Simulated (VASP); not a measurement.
# Geometry relaxation, with input and output: MnF2 (part 1 of 3)

- system: MnF2 (P4₂/mnm, 6 atoms in the cell)
- method: Kohn-Sham DFT of a periodic cell, PBE, VASP PAW PBE potentials, recommended, spin-polarised (VASP 6.6.1)

The structure derives from an entry of the Crystallography Open Database.

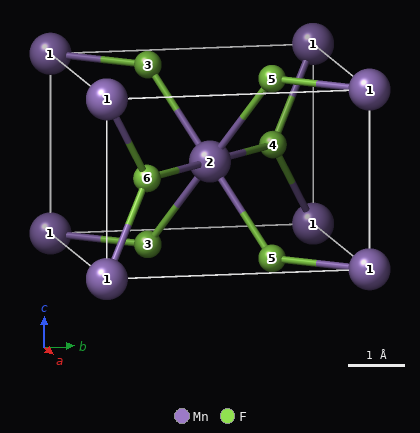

Figure 1. The structure as given in the input (ball-and-stick view of the cell of the calculation, seen slightly off an axis; atoms are numbered from 1 in the order of the input). Near neighbours in the crystal (not all of them lie inside the picture): Mn has 6 F at 2.10 to 2.13 Å; F has 3 Mn at 2.10 to 2.13 Å.

**INCAR**
```
SYSTEM = MnF2
ALGO = Normal
AMIX = 0.2
AMIX_MAG = 0.8
BMIX = 1E-4
BMIX_MAG = 1E-4
EDIFF = 1E-6
EDIFFG = -0.01
ENCUT = 600
GGA = PE
IBRION = 2
ISIF = 3
ISMEAR = 0
ISPIN = 2
KPAR = 2
LASPH = .True.
LCHARG = .False.
LMAXMIX = 4
LORBIT = 11
LREAL = .False.
LWAVE = .False.
MAGMOM = 5 -5 0 0 0 0
NELM = 150
NSW = 90
PREC = Accurate
SIGMA = 0.03
```

**KPOINTS**
```
k-points
0
Gamma
  6 6 8
  0 0 0
```

**POSCAR**
```
MnF2
1.0
    4.8738000000      0.0000000000      0.0000000000
    0.0000000000      4.8738000000      0.0000000000
    0.0000000000      0.0000000000      3.3107000000
Mn F
2 4
Direct
    0.0000000000      0.0000000000      0.0000000000
    0.5000000000      0.5000000000      0.5000000000
    0.3053000000      0.3053000000      0.0000000000
    0.1947000000      0.8053000000      0.5000000000
    0.6947000000      0.6947000000      0.0000000000
    0.8053000000      0.1947000000      0.5000000000
```

Launched with:
```bash
cat potpaw_PBE.64/Mn_pv/POTCAR potpaw_PBE.64/F/POTCAR > POTCAR
mpirun -np 2 vasp_std > vasp.out
```

**OSZICAR**
```
N       E                     dE             d eps       ncg     rms          rms(c)
DAV:   1     0.756207540209E+03    0.75621E+03   -0.33880E+04  6456   0.211E+03
DAV:   2     0.385899858951E+02   -0.71762E+03   -0.69285E+03  7056   0.580E+02
DAV:   3    -0.409238309309E+02   -0.79514E+02   -0.78427E+02  7312   0.197E+02
DAV:   4    -0.431519617690E+02   -0.22281E+01   -0.21761E+01  7680   0.330E+01
DAV:   5    -0.431874256590E+02   -0.35464E-01   -0.35461E-01  6824   0.478E+00    0.205E+01
DAV:   6    -0.401427762327E+02    0.30446E+01   -0.76034E+00  7888   0.203E+01    0.162E+01
DAV:   7    -0.394666551979E+02    0.67612E+00   -0.61548E+00  8048   0.170E+01    0.127E+01
DAV:   8    -0.395363096556E+02   -0.69654E-01   -0.21755E+00  8424   0.155E+01    0.549E+00
DAV:   9    -0.394297862077E+02    0.10652E+00   -0.40275E-01  7824   0.585E+00    0.241E+00
DAV:  10    -0.394273723593E+02    0.24138E-02   -0.30049E-01  8352   0.425E+00    0.939E-01
DAV:  11    -0.394255759521E+02    0.17964E-02   -0.30489E-02  6752   0.173E+00    0.523E-01
DAV:  12    -0.394263962497E+02   -0.82030E-03   -0.12109E-03  7280   0.270E-01    0.811E-01
DAV:  13    -0.394252675329E+02    0.11287E-02   -0.18943E-02  7792   0.876E-01    0.220E-01
DAV:  14    -0.394249878417E+02    0.27969E-03   -0.12959E-03  7256   0.354E-01    0.173E-01
DAV:  15    -0.394248613171E+02    0.12652E-03   -0.76468E-04  7048   0.163E-01    0.470E-02
DAV:  16    -0.394248643563E+02   -0.30393E-05   -0.34340E-05  7200   0.357E-02    0.131E-02
DAV:  17    -0.394248635751E+02    0.78120E-06   -0.26443E-06  5592   0.175E-02
   1 F= -.39424864E+02 E0= -.39424864E+02  d E =-.394249E+02  mag=    -0.0000
       N       E                     dE             d eps       ncg     rms          rms(c)
DAV:   1    -0.399980952147E+02   -0.57323E+00   -0.13488E+01  7000   0.349E+01    0.671E+00
DAV:   2    -0.396412277253E+02    0.35687E+00   -0.59565E-01  6936   0.618E+00    0.352E+00
DAV:   3    -0.394650101084E+02    0.17622E+00   -0.55558E-01  7256   0.555E+00    0.202E+00
DAV:   4    -0.394488662545E+02    0.16144E-01   -0.54882E-02  7704   0.234E+00    0.119E+00
DAV:   5    -0.394450386051E+02    0.38276E-02   -0.65774E-03  7728   0.598E-01    0.890E-01
DAV:   6    -0.394426458342E+02    0.23928E-02   -0.25217E-03  6944   0.446E-01    0.515E-02
DAV:   7    -0.394426535206E+02   -0.76863E-05   -0.10912E-04  7480   0.134E-01    0.288E-02
DAV:   8    -0.394426524580E+02    0.10625E-05   -0.50965E-05  7152   0.480E-02    0.172E-02
DAV:   9    -0.394426555900E+02   -0.31320E-05   -0.30305E-06  5888   0.163E-02    0.102E-02
DAV:  10    -0.394426570370E+02   -0.14470E-05   -0.21609E-06  5520   0.119E-02    0.224E-03
DAV:  11    -0.394426571256E+02   -0.88606E-07   -0.41171E-07  3456   0.666E-03
   2 F= -.39442657E+02 E0= -.39442657E+02  d E =-.177936E-01  mag=    -0.0000
       N       E                     dE             d eps       ncg     rms          rms(c)
DAV:   1    -0.394454239960E+02   -0.27670E-02   -0.63328E-02  7096   0.236E+00    0.460E-01
DAV:   2    -0.394436870232E+02    0.17370E-02   -0.29805E-03  7040   0.430E-01    0.242E-01
DAV:   3    -0.394428545327E+02    0.83249E-03   -0.28169E-03  7352   0.393E-01    0.136E-01
DAV:   4    -0.394427903430E+02    0.64190E-04   -0.23553E-04  7720   0.152E-01    0.785E-02
DAV:   5    -0.394427732234E+02    0.17120E-04   -0.30044E-05  7680   0.396E-02    0.580E-02
DAV:   6    -0.394427641410E+02    0.90824E-05   -0.11744E-05  6816   0.313E-02    0.366E-03
DAV:   7    -0.394427641907E+02   -0.49618E-07   -0.43507E-07  3880   0.879E-03
   3 F= -.39442764E+02 E0= -.39442764E+02  d E =-.179006E-01  mag=    -0.0000
       N       E                     dE             d eps       ncg     rms          rms(c)
DAV:   1    -0.394440784682E+02   -0.13143E-02   -0.15093E-01  6464   0.298E+00    0.249E-01
DAV:   2    -0.394439399323E+02    0.13854E-03   -0.27443E-03  6752   0.412E-01    0.190E-01
DAV:   3    -0.394434397709E+02    0.50016E-03   -0.20182E-04  8272   0.123E-01    0.919E-02
DAV:   4    -0.394433540353E+02    0.85736E-04   -0.11868E-04  8264   0.844E-02    0.365E-02
DAV:   5    -0.394433548258E+02   -0.79050E-06   -0.15422E-05  6856   0.275E-02    0.212E-02
DAV:   6    -0.394433546543E+02    0.17146E-06   -0.13981E-06  5200   0.982E-03
   4 F= -.39443355E+02 E0= -.39443355E+02  d E =-.590464E-03  mag=     0.0000
       N       E                     dE             d eps       ncg     rms          rms(c)
DAV:   1    -0.394507392042E+02   -0.73844E-02   -0.13599E+00  6432   0.894E+00    0.747E-01
DAV:   2    -0.394494859913E+02    0.12532E-02   -0.24695E-02  6704   0.124E+00    0.569E-01
DAV:   3    -0.394449907053E+02    0.44953E-02   -0.18162E-03  8272   0.365E-01    0.276E-01
DAV:   4    -0.394442136600E+02    0.77705E-03   -0.10702E-03  8280   0.254E-01    0.110E-01
DAV:   5    -0.394442216807E+02   -0.80207E-05   -0.13899E-04  7616   0.823E-02    0.635E-02
DAV:   6    -0.394442200882E+02    0.15925E-05   -0.13079E-05  7728   0.287E-02    0.293E-02
DAV:   7    -0.394442207325E+02   -0.64429E-06   -0.27510E-06  5808   0.123E-02
   5 F= -.39444221E+02 E0= -.39444221E+02  d E =-.145654E-02  mag=    -0.0000
```

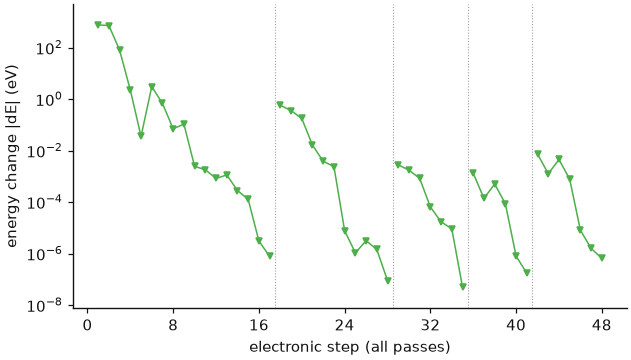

Figure 2. Convergence of the self-consistent field: energy change |dE| against the electronic step. Each stretch between dotted lines is the SCF of one geometry step of a relaxation. The 5 ionic steps take 6 to 17 electronic steps each. The density is held fixed in the first few steps, and dE rises again when its update begins.

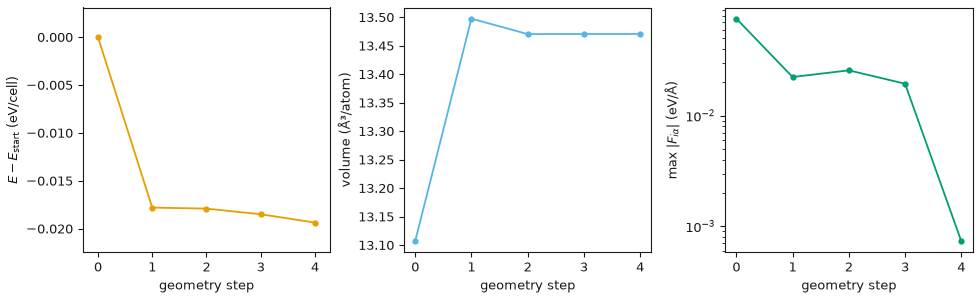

Figure 3. Progress of the relaxation, step by step (steps are counted from 0).

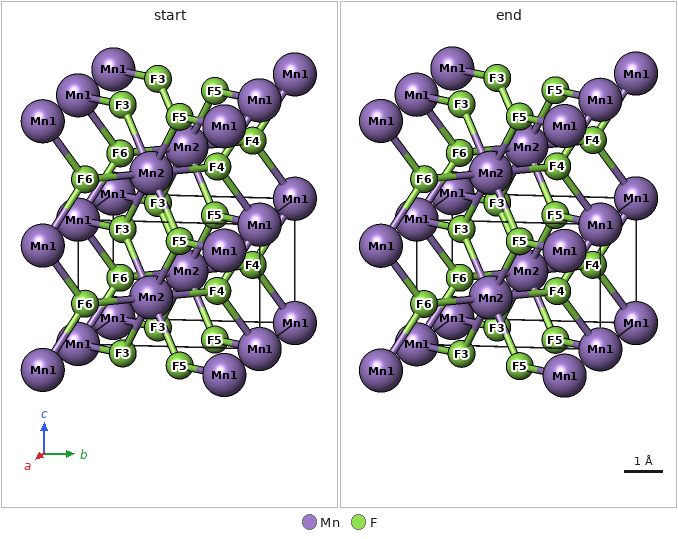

Figure 4. Before (left) and after (right) the relaxation, at one scale (ball-and-stick view of the cell of the calculation, repeated 2 × 1 × 2, seen slightly off an axis). The largest moves relative to the cell, 0.012 Å, are those of F3, F4, F5 and F6. Mn stays in place. Cell: a = b 4.874 → 4.932 Å (+1.2 %), c 3.311 → 3.323 Å (+0.4 %). Volume +2.8 %. Distances before and after: Mn1–F4 2.131 → 2.154 Å, Mn1–F3 2.104 → 2.117 Å. The space group stays P4_2/mnm (No. 136). Over 4 geometry steps the energy falls by 19.4 meV per cell of the calculation. Largest force component: 0.075 eV/Å at the start, 0.00074 eV/Å at the end. (Atoms are counted from 1 in the order of the input.)

**Parts of OUTCAR**
```
SYSTEM = MnF2
   AMIX = 0.2
   AMIX_MAG = 0.8
   EDIFF = 1E-6
   EDIFFG = -0.01
   ENCUT = 600
   GGA = PE
   IBRION = 2
   ISIF = 3
   ISMEAR = 0
   ISPIN = 2
   LASPH = .True.
   LORBIT = 11
   LREAL = .False.
   NELM = 150
   NSW = 90
   PREC = Accurate

 ion  position               nearest neighbor table
   1  0.000  0.000  0.000-   3 2.10   5 2.10   4 2.13   6 2.13   4 2.13   6 2.13
   2  0.500  0.500  0.500-   4 2.10   6 2.10   5 2.13   3 2.13   3 2.13   5 2.13
   3  0.305  0.305  0.000-   1 2.10   2 2.13   2 2.13
   4  0.195  0.805  0.500-   2 2.10   1 2.13   1 2.13
   5  0.695  0.695  0.000-   1 2.10   2 2.13   2 2.13
   6  0.805  0.195  0.500-   2 2.10   1 2.13   1 2.13

  LATTYP: Found a simple tetragonal cell.
 ALAT       =     4.8738000000
 C/A-ratio  =     0.6792851574

  Lattice vectors:

 A1 = (   4.8738000000,   0.0000000000,   0.0000000000)
 A2 = (   0.0000000000,   4.8738000000,   0.0000000000)
 A3 = (   0.0000000000,   0.0000000000,   3.3107000000)

Analysis of symmetry for initial positions (statically):
=====================================================================
 Subroutine PRICEL returns:
 Original cell was already a primitive cell.

 Routine SETGRP: Setting up the symmetry group for a
 simple tetragonal supercell.

 Subroutine GETGRP returns: Found 16 space group operations
 (whereof  8 operations were pure point group operations)
 out of a pool of 16 trial point group operations.

The static configuration has the point symmetry D_2h.
 The point group associated with its full space group is D_4h.

Analysis of symmetry for dynamics (positions and initial velocities):
=====================================================================
 Subroutine PRICEL returns:
 Original cell was already a primitive cell.

 Routine SETGRP: Setting up the symmetry group for a
 simple tetragonal supercell.

 Subroutine GETGRP returns: Found 16 space group operations
 (whereof  8 operations were pure point group operations)
 out of a pool of 16 trial point group operations.

The dynamic configuration has the point symmetry D_2h.
 The point group associated with its full space group is D_4h.

Analysis of structural, dynamic, and magnetic symmetry:
=====================================================================
 Subroutine PRICEL returns:
 Original cell was already a primitive cell.

 Routine SETGRP: Setting up the symmetry group for a
 simple tetragonal supercell.

 Subroutine GETGRP returns: Found 16 space group operations
 (whereof  8 operations were pure point group operations)
 out of a pool of 16 trial point group operations.

The overall configuration has the point symmetry D_2h.
 The point group associated with its full space group is D_4h.

 Subroutine INISYM returns: Found 16 space group operations
 (whereof  8 operations are pure point group operations),
 and found     1 'primitive' translations

----------------------------------------------------------------------------------------

                                     Primitive cell

  volume of cell :      78.6421

  direct lattice vectors                    reciprocal lattice vectors
     4.873800000  0.000000000  0.000000000     0.205178711  0.000000000  0.000000000
     0.000000000  4.873800000  0.000000000     0.000000000  0.205178711  0.000000000
     0.000000000  0.000000000  3.310700000     0.000000000  0.000000000  0.302050926

  length of vectors
     4.873800000  4.873800000  3.310700000     0.205178711  0.205178711  0.302050926

  position of ions in fractional coordinates (direct lattice)
     0.000000000  0.000000000  0.000000000
     0.500000000  0.500000000  0.500000000
     0.305300000  0.305300000  0.000000000
     0.194700000  0.805300000  0.500000000
     0.694700000  0.694700000  0.000000000
     0.805300000  0.194700000  0.500000000

  ion indices of the primitive-cell ions
   primitive index   ion index
                 1           1
                 2           2
                 3           3
                 4           4
                 5           5
                 6           6

----------------------------------------------------------------------------------------

 KPOINTS: k-points

Automatic generation of k-mesh.
 Grid dimensions read from file:
 generate k-points for:    6    6    8

 Generating k-lattice:

  Cartesian coordinates                     Fractional coordinates (reciprocal lattice)
     0.034196452  0.000000000  0.000000000     0.166666667  0.000000000  0.000000000
     0.000000000  0.034196452  0.000000000     0.000000000  0.166666667  0.000000000
     0.000000000  0.000000000  0.037756366     0.000000000  0.000000000  0.125000000

  Length of vectors
     0.034196452  0.034196452  0.037756366

  Shift w.r.t. Gamma in fractional coordinates (k-lattice)
     0.000000000  0.000000000  0.000000000

 Subroutine IBZKPT returns following result:
 ===========================================

 Found     50 irreducible k-points:

 Following reciprocal coordinates:
            Coordinates               Weight
  0.000000  0.000000  0.000000      1.000000
  0.166667  0.000000  0.000000      4.000000
  0.333333  0.000000  0.000000      4.000000
  0.500000  0.000000  0.000000      2.000000
  0.166667  0.166667  0.000000      4.000000
  0.333333  0.166667  0.000000      8.000000
  0.500000  0.166667  0.000000      4.000000
  0.333333  0.333333  0.000000      4.000000
  0.500000  0.333333  0.000000      4.000000
  0.500000  0.500000  0.000000      1.000000
  0.000000  0.000000  0.125000      2.000000
  0.166667  0.000000  0.125000      8.000000
  0.333333  0.000000  0.125000      8.000000
  0.500000  0.000000  0.125000      4.000000
  0.166667  0.166667  0.125000      8.000000
  0.333333  0.166667  0.125000     16.000000
  0.500000  0.166667  0.125000      8.000000
  0.333333  0.333333  0.125000      8.000000
  0.500000  0.333333  0.125000      8.000000
  0.500000  0.500000  0.125000      2.000000
  0.000000  0.000000  0.250000      2.000000
  0.166667  0.000000  0.250000      8.000000
  0.333333  0.000000  0.250000      8.000000
  0.500000  0.000000  0.250000      4.000000
 [... further k-points ...]
```

Timing: the PBE cell relaxation behind this (6 atoms in its input) took 3.5 min of wall time on 2 MPI ranks of Intel Xeon 6975P-C (Granite Rapids). The host was shared, so the time is rough.
